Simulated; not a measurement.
# In: crystal structure

In in the tetragonal space group I4/mmm, a = 3.248 Å and c = 4.943 Å. The picture shows the structure after relaxing cell and atoms with PBE with D3(BJ) dispersion.

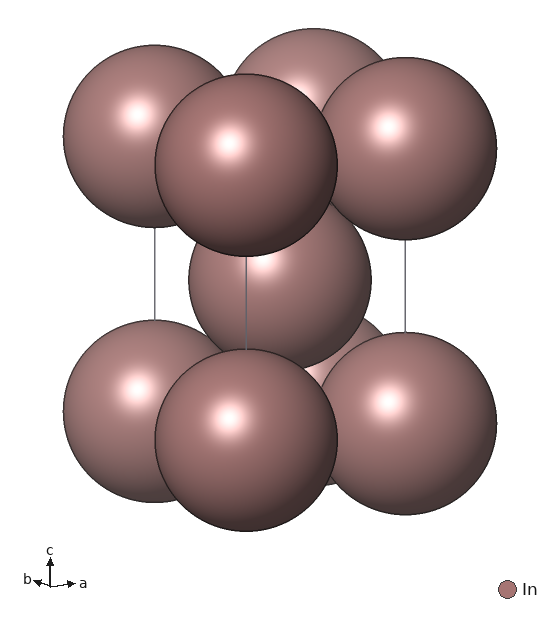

Balls are drawn so that nearest neighbours touch.

Around each In lie twelve In, at the corners of a cuboctahedron, four at 3.25 Å and eight at 3.37 Å.

The conventional cell holds 2 formula units in 52.2 Å³, which makes a density of 7.31 g/cm³.

The run (cell relaxation, PBE+D3(BJ), In, 1 atom, k-mesh 22×22×22, cutoff 420 eV) took 27 s on 4 threads of Arm Neoverse N1, shared host.
